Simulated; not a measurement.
## Where Li_Ca puts its levels in the gap of CaO (Fm-3m)

Wanted: the transition levels of a substitutional impurity in CaO (Fm-3m), from a cell of 54 host atoms with 1 Ca taken out and 1 Li put in.

Main program and level: unnamed code; place-levels on r2SCAN runs: charge-transition levels and formation energies with image-charge correction and potential alignment at the atomic sites; PAW set soft_1.

### 1. The starting structure

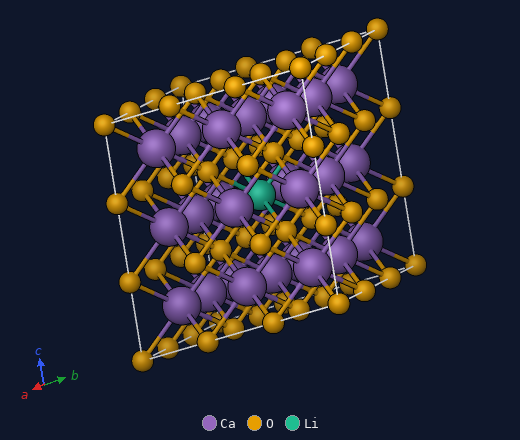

Start, viewed slightly off an axis; calcium purple, oxygen orange, lithium teal. Bonds to atoms that aren't drawn are left out. Some periodic images of atoms are drawn too.

The cell holds 54 atoms: 26 Ca, 27 O and 1 Li. Cell: a = 10.173 Å, b = 10.173 Å, c = 10.173 Å, α = 60.0°, β = 60.0°, γ = 60.0°. It derives from CaO (space group Fm-3m). Nearest the centre at fractional (0.667, 0.667, 0.333): Li51 at 0.00 Å, O28 at 2.40 Å, O44 at 2.40 Å, O32 at 2.40 Å, O34 at 2.40 Å, O46 at 2.40 Å, O50 at 2.40 Å, Ca21 at 3.39 Å.

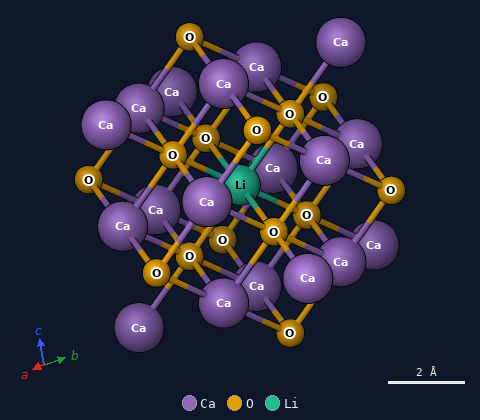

The atoms within 5 Å of the centre.

The host's dielectric constants go in as inputs: 3.85 for the electrons alone, 16.67 with the ions, computed on the host (DFPT, PBEsol, on the r2SCAN cell), and a cell off the functional's own equilibrium shifts the ionic part.

The cell's shortest repeat is 10.2 Å.

### 2. What was run first

Levels follow from differences of total energies between charge states, each relaxed by itself.

Each atom starts 0.05 Å or so off its site in a random direction: a symmetric start keeps its symmetry, and would miss off-centre moves and Jahn–Teller distortions. Forces are taken at one point at (¼, ¼, ¼). The cell holds 1 electron more than the neutral one, with a uniform background that keeps it neutral on the whole.

The sampling was tested on the host first: at the k-points planned (1x1x1 shifted 0.25 0.25 0.25) its energy lies 0.005 eV an atom from the dense-mesh value, under the bound of 0.02 eV set for this test; that bounds the host's error, not the defect's.

One of the inputs; charge, spin and start change from state to state.

qm1.relax/input.yaml reads:

```yaml
crystal:
  lattice:
    - [0.0, 7.19307716, 7.19307716]
    - [7.19307716, 0.0, 7.19307716]
    - [7.19307716, 7.19307716, 0.0]
  atoms:
    - { symbol: Ca, position: [0.0, 0.0, 0.0] }
    - { symbol: O, position: [0.16666667, 0.16666667, 0.16666667] }
[... 6 atom lines left out ...]
    - { symbol: Ca, position: [0.0, 0.33333333, 0.33333333] }
[... 3 atom lines left out ...]
    - { symbol: Ca, position: [0.0, 0.66666667, 0.0] }
[... 1 atom line left out ...]
    - { symbol: Ca, position: [0.0, 0.66666667, 0.33333333] }
[... 5 atom lines left out ...]
    - { symbol: Ca, position: [0.33333333, 0.0, 0.33333333] }
[... 4 atom lines left out ...]
    - { symbol: O, position: [0.5, 0.5, 0.16666667] }
[... 1 atom line left out ...]
    - { symbol: O, position: [0.5, 0.5, 0.5] }
[... 3 atom lines left out ...]
    - { symbol: O, position: [0.5, 0.83333333, 0.16666667] }
    - { symbol: Ca, position: [0.33333333, 0.66666667, 0.33333333] }
    - { symbol: O, position: [0.5, 0.83333333, 0.5] }
    - { symbol: Ca, position: [0.33333333, 0.66666667, 0.66666667] }
[... 1 atom line left out ...]
    - { symbol: Ca, position: [0.66666667, 0.0, 0.0] }
[... 1 atom line left out ...]
    - { symbol: Ca, position: [0.66666667, 0.0, 0.33333333] }
[... 4 atom lines left out ...]
    - { symbol: O, position: [0.83333333, 0.5, 0.16666667] }
    - { symbol: Ca, position: [0.66666667, 0.33333333, 0.33333333] }
    - { symbol: O, position: [0.83333333, 0.5, 0.5] }
    - { symbol: Ca, position: [0.66666667, 0.33333333, 0.66666667] }
[... 1 atom line left out ...]
    - { symbol: Ca, position: [0.66666667, 0.66666667, 0.0] }
    - { symbol: O, position: [0.83333333, 0.83333333, 0.16666667] }
    - { symbol: Li, position: [0.66666667, 0.66666667, 0.33333333] }
[... 1 atom line left out ...]
    - { symbol: Ca, position: [0.66666667, 0.66666667, 0.66666667] }
    - { symbol: O, position: [0.83333333, 0.83333333, 0.83333333] }
  host:
    repeats: [3, 3, 3]
    atoms:
      - { symbol: Ca, position: [0.0, 0.0, 0.0] }
      - { symbol: O, position: [0.5, 0.5, 0.5] }
total_charge: -1
basis:
  ecutwfc: 500
  xc_grid: 2
hamiltonian:
  xc: r2scan
  pseudopotentials: { kind: paw, paw: { folder: soft_1 } }
kpoints:
  mp_grid: { grid: [1, 1, 1], shift: [0.25, 0.25, 0.25] }
scf:
  occupations: { method: fixed }
  max_iter: 60
output:
  forces: true
  charged_corrections:
    epsilon: 3.85
    static_epsilon: 16.67
    defect_position: [0.666667, 0.666667, 0.333333]
relax:
  f_tol: 0.02
  max_steps: 80
  random_displacement: { amplitude: 0.05, seed: 1596 }
checkpoint:
  write: "../qm1.relax.run"
  compress: false
  write_wavefunctions: true
  write_every: 100000
```

Started as:

```
> dft run input.yaml --threads 4 --pin off --max-ram 15073MiB --backend cpu --events-out ev --progress --plain --runs-dir out
```

The relaxed structure is kept and the sampling changed to a 2×2×2 shifted mesh.

The run of this state that the levels use, under r2SCAN:

qm1.point/input.yaml reads:

```yaml
crystal:
  checkpoint: "../qm1.relax.run"
  host: checkpoint
total_charge: -1
basis:
  ecutwfc: 500
  xc_grid: 2
hamiltonian:
  xc: r2scan
  pseudopotentials: { kind: paw, paw: { folder: soft_1 } }
kpoints:
  mp_grid: { grid: [2, 2, 2], shift: [0.5, 0.5, 0.5] }
scf:
  occupations: { method: fermi_dirac, width: 0.01 }
  max_iter: 60
output:
  forces: true
  eigenvalues: true
  charged_corrections:
    epsilon: 3.85
    static_epsilon: 16.67
    defect_position: [0.666667, 0.666667, 0.333333]
  eigenstates: { localisation: true }
  populations: true
  band_densities: [{ bands: [v1, v1] }, { bands: [c1, c1] }]
  write_density: true
  write_potential: true
  volumetric_format: npy
  elf: true
checkpoint:
  read: "../qm1.relax.run"
  write: "../qm1.point.run"
  compress: false
  write_wavefunctions: false
  write_every: 100000
```

Relaxations under r2SCAN at one point at (¼, ¼, ¼); times on 4 threads of Intel Xeon Platinum 8259CL at 2.50GHz (Skylake/Cascade Lake), shared host:

```tsv
charge	moment (μB)	occupations	outcome	steps	largest displacement against the far atoms (Å)	time
−1	0	fixed	converged	5	0.05	85 s
0	1	fixed	converged	9	0.07	8.3 min
+1	0	fixed	not converged	-	-	67 s
+1	0	fermi-dirac	converged	5	0.08	2.1 min
+1	2	fixed	converged	5	0.13	4.1 min
```

Single points under r2SCAN at a 2×2×2 shifted mesh; times on 4 threads of Intel Xeon Platinum 8259CL at 2.50GHz (Skylake/Cascade Lake), shared host:

```tsv
charge	moment (μB)	occupations	outcome	time
−1	0	fermi-dirac	converged	95 s
0	1	fermi-dirac	converged	3.4 min
+1	0	fermi-dirac	converged	1.8 min
+1	2	fermi-dirac	converged	4.4 min
```

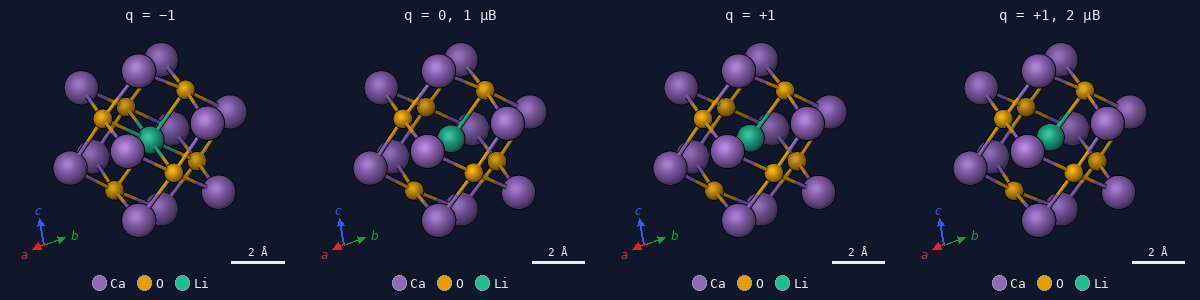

The structures near the centre after relaxation with r2SCAN, by charge.

Distances (Å) from Li51 to the nearest atoms after relaxation with r2SCAN:

```tsv
charge	moment (μB)	1.	2.	3.	4.	5.	6.
−1	0	O 2.43	O 2.44	O 2.44	O 2.46	O 2.46	O 2.46
0	1	O 2.36	O 2.44	O 2.44	O 2.45	O 2.46	O 2.53
+1	0	O 2.35	O 2.42	O 2.43	O 2.47	O 2.48	O 2.54
+1	2	O 2.30	O 2.37	O 2.45	O 2.45	O 2.52	O 2.58
```

### 3. Levels against the band edges, r2SCAN

A charged cell interacts with its images and the background, and its potential has another zero than the host's. place-levels removes the first by a point-charge model, screened by the static dielectric constant since the ions have relaxed around the charge, and the second by comparing potentials at atoms far from the defect.

The host is a run of the defect-free crystal in the same cutoffs, grids and k-points, so that basis and sampling errors cancel in part in the differences. The host is run in a cell of 2 atoms on a matching mesh. Its band edges are searched through the zone by a band path, so the gap is smaller than, or equal to, that on the mesh. Chemical potentials are energies per atom of Ca (fcc) and Li (bcc), run with the same functional and cutoff.

levels.point.yaml reads:

```yaml
host:
  run: host.point.run
states: [qm1.point.run, q0_M1.point.run, qp1.point.run, qp1_M2.point.run]
geometry_from:
  qm1.point.run: qm1.relax.run
  q0_M1.point.run: q0_M1.relax.run
  qp1.point.run: qp1.relax_smeared.run
  qp1_M2.point.run: qp1_M2.relax.run
chemical_potentials:
  Ca:
    energy: -1821.671293
    dataset: <sha256 of the dataset>
  Li:
    energy: -205.132397
    dataset: <sha256 of the dataset>
epsilon: 3.85
static_epsilon: 16.67
vertical:
  - { from: qm1.point.run, to: qm1.point_neutral.run }
  - { from: qp1.point.run, to: qp1.point_neutral.run }
  - { from: qp1_M2.point.run, to: qp1_M2.point_neutral.run }
```

Started as:

```
> dft place-levels levels.point.yaml -- --threads 4 --pin off --max-ram 15073MiB
```

Numbers of over 12 decimals in the logs are rounded to 6 here.

The log of the run:

```text
[... repeated set-up lines and file paths are left out, and long positions are rounded to six places ...]
(+1/0) 0.000 eV above the valence edge (-0.164 eV without the band-filling correction), 4.197 eV under the conduction edge
(0/-1) 0.035 eV above the valence edge, 4.162 eV under the conduction edge
formation energy of charge +1: +4.757 eV with the Fermi level at the valence edge
formation energy of charge 0: +4.757 eV with the Fermi level at the valence edge
formation energy of charge -1: +4.792 eV with the Fermi level at the valence edge
vertical -1 to 0: no energy, since no alignment is typed
  the change from vertical[0].from (qm1.point.run) to vertical[0].to (qm1.point_neutral.run): by its potential at epsilon 3.85 it stands at 0.673 0.635 0.341, with an rms radius of about 6.7 Å (3.9 3.9 3.9 Å across the planes of the cell's vectors); [...]
vertical +1 to 0: no energy, since no alignment is typed
  the change from vertical[1].from (qp1.point.run) to vertical[1].to (qp1.point_neutral.run): by its potential at epsilon 3.85 it is spread over the cell along a vector, with an rms radius of about 6.9 Å (4.0 4.0 4.0 Å across the planes of the cell's [...]
vertical +1 to 0: no energy, since no alignment is typed
  the change from vertical[2].from (qp1_M2.point.run) to vertical[2].to (qp1_M2.point_neutral.run): by its potential at epsilon 3.85 it stands at 0.790 0.660 0.194, with an rms radius of about 6.2 Å (3.6 3.7 3.5 Å across the planes of the cell's vectors); [...]
  edges by r2scan, gap 4.197 eV; the host is sampled to repeats of 20.35 Å
  the defect's cells are sampled to repeats of 20.35 Å, like sampling
  charge +1: -63026.5083 eV with its correction of -0.330 eV, at epsilon 16.67, aligned at sites: -0.4677 eV, mean over 21 atomic sites at or beyond 5.09 Å from the defect at [0.6667, 0.6667, 0.3333], with -0.000000 for the charge's moments and without [...]
  states[2] (qp1.point.run): levels filled in part (TS 0.015 eV): its energy is of no whole electron's
  charge 0: +0.000 eV for its dipole among its images, +0.000 omitted
  states[1] (q0_M1.point.run): levels filled in part (TS 0.005 eV): its energy is of no whole electron's
  charge -1: -63011.7629 eV with its correction of +0.417 eV, at epsilon 16.67, aligned at sites: -0.2797 eV, mean over 21 atomic sites at or beyond 5.09 Å from the defect at [0.6667, 0.6667, 0.3333], with +0.000000 for the charge's moments and without [...]
  charge +1: states[3] (qp1_M2.point.run) stands 0.004 eV higher, with a moment of 2.00 μB against 0.00
  states[3] (qp1_M2.point.run): levels filled in part (TS 0.005 eV): its energy is of no whole electron's
  of states[2] (qp1.point.run): it parts from the run at its places by a charge that spreads by about 4 Å along one vector (1.4 Å or more is wide), by its potential at epsilon 3.85, taken for that of held ions (one typed too small widens it), where the cell [...]
  of states[1] (q0_M1.point.run): its alignment with the host at atomic sites is doubtful: the cell is too small to show whether the defect's potential has decayed: take a larger one; stability_check_not_made
  of states[0] (qm1.point.run): it parts from the run at its places by a charge that spreads by about 3.9 Å along one vector (1.4 Å or more is wide), by its potential at epsilon 3.85, taken for that of held ions (one typed too small widens it), where the cell [...]
  of states[3] (qp1_M2.point.run): it parts from the run at its places by a charge that spreads by about 3.7 Å along one vector (1.4 Å or more is wide), by its potential at epsilon 3.85, taken for that of held ions (one typed too small widens it), where the [...]
  of vertical[0].from (qm1.point.run): it parts from the run at its places by a charge that spreads by about 3.9 Å along one vector (1.4 Å or more is wide), by its potential at epsilon 3.85, taken for that of held ions (one typed too small widens it), where [...]
  vertical[0].to (qm1.point_neutral.run): levels filled in part (TS 0.005 eV): its energy is of no whole electron's
  of vertical[0].to (qm1.point_neutral.run): stability_check_not_made
  vertical[1].from (qp1.point.run): levels filled in part (TS 0.015 eV): its energy is of no whole electron's
  of vertical[1].from (qp1.point.run): it parts from the run at its places by a charge that spreads by about 4 Å along one vector (1.4 Å or more is wide), by its potential at epsilon 3.85, taken for that of held ions (one typed too small widens it), where the [...]
  vertical[1].to (qp1.point_neutral.run): levels filled in part (TS 0.005 eV): its energy is of no whole electron's
  of vertical[1].to (qp1.point_neutral.run): stability_check_not_made
  vertical[2].from (qp1_M2.point.run): levels filled in part (TS 0.005 eV): its energy is of no whole electron's
  of vertical[2].from (qp1_M2.point.run): stability_check_not_made; [...]
  vertical[2].to (qp1_M2.point_neutral.run): levels filled in part (TS 0.005 eV): its energy is of no whole electron's
  of vertical[2].to (qp1_M2.point_neutral.run): stability_check_not_made
```

Run time: 0.63 s. Hardware: 4 threads of Intel Xeon Platinum 8259CL at 2.50GHz (Skylake/Cascade Lake), shared host.

Levels between the charges placed, in eV above the valence top:

```tsv
	gap (eV)	(+1/0)	(0/−1)
r2SCAN	4.20	0.00	0.04
```

Corrections by state:

```tsv
charge	moment (μB)	image terms and alignment (eV)	band filling (eV)	ε used	over the lowest of its charge, as the program ranks them, band filling apart (eV)
+1	0.0	-0.330	-0.164	16.67	0.000
0	1.0	0.000	-	-	0.000
−1	0.0	0.417	-	16.67	0.000
+1	2.0	-0.320	-	16.67	0.004
```

The charged structures listed were also run neutral, and place-levels reads from each pair, by the potential or the spins, how wide the charge is by which they differ; that can be the carrier of either run.

```tsv
charge	rms radius (Å)	spread where it is widest against the cell (Å)	wide from (Å)	reading
+1	6.9	4.01	1.44	wide
−1	6.7	3.87	1.44	wide
```

The neutral runs of these pairs need not share the spin of the lowest neutral state, and very wide values only mean spread over the cell.

From the program's caveats on the states, each cut to its opening words:

- charge +1: it parts from the run at its places by a charge that spreads by about 4 Å along one vector (1.4 Å or more is wide), by its potential at epsilon 3.85, taken for [...]
- charge +1: a band-filling correction moves a carrier to the host's band edge, which changes its energy by -0.164 eV
- charge +1, 0 (1 μB), −1, +1 (2 μB): its alignment with the host at atomic sites is doubtful: the cell is too small to show whether the defect's potential has decayed: take a larger one
- charge 0 (1 μB), +1 (2 μB): flagged: stability check not made
- charge −1: it parts from the run at its places by a charge that spreads by about 3.9 Å along one vector (1.4 Å or more is wide), by its potential at epsilon 3.85, taken [...]
- charge +1 (2 μB): it parts from the run at its places by a charge that spreads by about 3.7 Å along one vector (1.4 Å or more is wide), by its potential at epsilon 3.85, taken [...]

Chemical potentials of the elements' reference phases, run alike. Formation energy by charge state (elemental references; gap 4.20 eV):

```tsv
charge	at valence top (eV)	at conduction bottom (eV)	correction included (eV)
+1	4.76	8.95	-0.49
0	4.76	4.76	0.00
−1	4.79	0.59	0.42
```

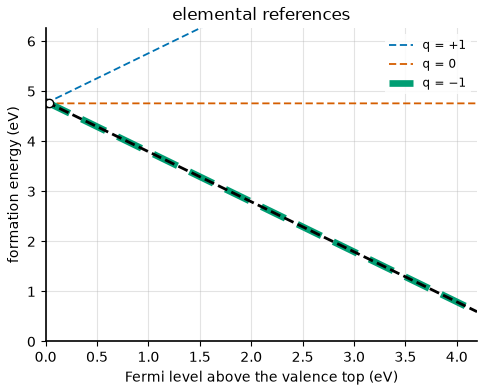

Formation energy against Fermi level; the thick line follows the lowest charge state and circles mark the transition levels.

### 4. What came out

* gap of the host: 4.20 eV (r2SCAN)
* level (plus 1/0): 0.00 eV above the valence top (-0.16 eV above the valence top without the band-filling term)
* level (0/minus 1): 0.04 eV above the valence top
* lowest of the charges placed, just above the valence top (0.02 eV): 0
* lowest of the charges placed, just below the conduction bottom (0.02 eV): −1
* lowest formation energy at mid-gap of the charges run, elemental references: 2.69 eV

What this shows: Of the charges placed (−1, 0 and +1), the lowest changes at 0.04 eV (0/−1) above the valence top, in a gap of 4.20 eV. (0/−1) lies nearer to a band edge than the share of the finite-size correction in it (0.42 eV), and that correction holds for a localised charge alone. (0/−1) lies 0.04 eV from a band edge, less than the doubt on such levels. Charges below −1 were not placed, so these runs say nothing of levels that involve them. States placed: +1 at 0 μB and 2 μB; 0 at 1 μB; −1 at 0 μB. Other spin states or structures, where not listed, weren't placed. The program finds carriers beyond a band edge of the host and adds a band-filling term at charge +1 (-0.16 eV); steps to such a charge show no bound level, and a defect level inside a band would be read the same way. Li is taken at its element; compounds, which aren't counted here, bound the chemical potentials and would shift these formation energies. The program doubts the alignment of potentials for at least one state, a sign that the cell is small. What this leaves open: r2SCAN makes the gap too small and tends to spread out bound carriers; where a gas molecule sets a chemical potential or the host's formation energy, its binding is uncorrected.

[Logs are printed without paths, hosts, clocks, repeated set-up lines and the standing remarks that a program may print on its own settings, such as how far it seeks lower states.]

[Hosts, paths, dates, database ids (printed as entryN), source tags and the programs' standing remarks are cut or masked in the printed files.]

[Where a table of states has a column of steps, it counts the stored structures, which are thinned; the runs took as many ionic steps or more.]

[A defect's name tells the site on which it was built; relaxed atoms can leave that site.]

[For some hosts the program warned that the k-mesh of the response run may be too coarse for force constants and the static dielectric constant; such warnings are not shown here.]
